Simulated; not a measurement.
# How the lattice of LiHg takes up heat

LiHg (space group Pm3̄m, No. 221); a = 3.257 Å. The phonons behind the curve were computed with PBEsol by linear response on a 3 × 3 × 3 mesh of wavevectors, at the computed lattice constants.

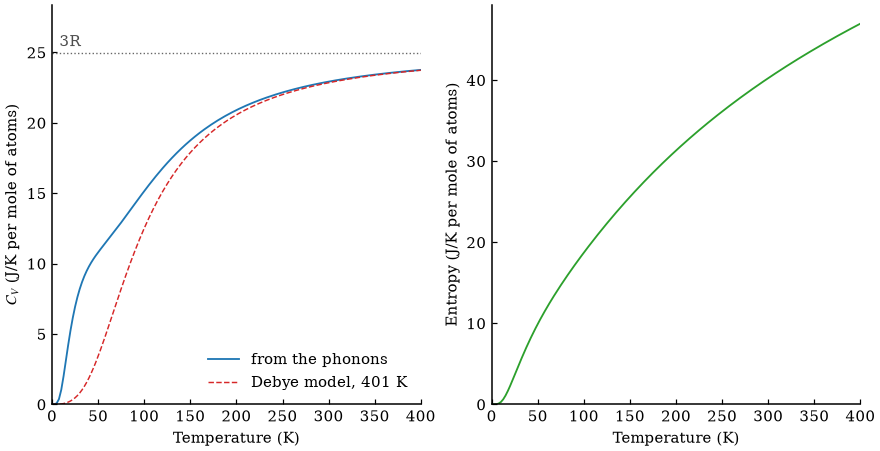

At 300 K the heat capacity is 22.9 J/K per mole of atoms, 92 % of the classical 3R = 24.9. Half of 3R is reached at 70 K and 90 % at 266 K. The highest phonon frequency is 331 cm⁻¹, which corresponds to 476 K: far below that temperature the stiffest modes are hardly excited. The dashed line is a Debye model with 401 K, taken from the second moment of the spectrum. It departs most near 40 K, where it is 7.9 J/K lower than the sum over the computed modes. The vibrational entropy at 300 K is 40.1 J/K per mole of atoms. The calculation is harmonic and at constant volume, so a measured heat capacity at constant pressure lies somewhat higher at high temperature.

Cost of the run (DFPT phonons, PBEsol, LiHg, 2 atoms, k-mesh 12×12×12, cutoff 420 eV, q-mesh 3×3×3): 2.2 min of wall time on 2 threads of AMD EPYC 7R43 (Zen 3), shared host.
